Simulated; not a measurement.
# Zone-centre vibrations of AgBr

AgBr, cubic, space group Fm3̄m (No. 225), with a = 5.840 Å. The modes were computed with PBE by linear response (a plane-wave cutoff of 1116 eV and 8 × 8 × 8 k-points), at the computed lattice constants. Each line is drawn with a width of 4 cm⁻¹, chosen for the plot; the lines are those of transverse modes, and the longitudinal ones of polar modes lie higher.

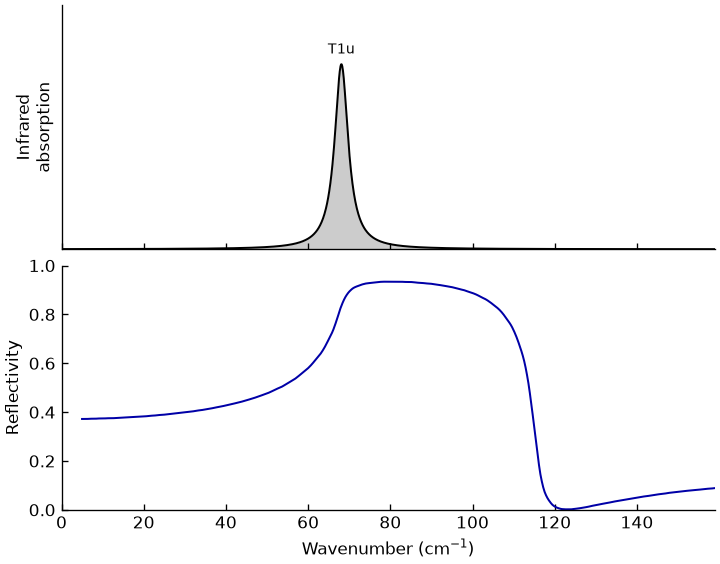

With two atoms in the primitive cell there are 3 optical modes. The two transverse ones lie at 68.1 cm⁻¹; the longitudinal one is lifted by its electric field. The vibrations raise the dielectric constant from 5.91 (electrons alone) to 16.98. By the Lyddane–Sachs–Teller relation the longitudinal partner of the single infrared mode then lies at 115 cm⁻¹. More than 80 % of the light is reflected from about 65 to 110 cm⁻¹: the reststrahlen band. The reflectivity treats each mode as an oscillator whose damping is assumed to be 2 % of its frequency.

Run time: 27 s on 4 threads of Arm Neoverse V2, shared host (DFPT phonons, PBE, AgBr, 2 atoms, k-mesh 8×8×8, cutoff 1115.7 eV).
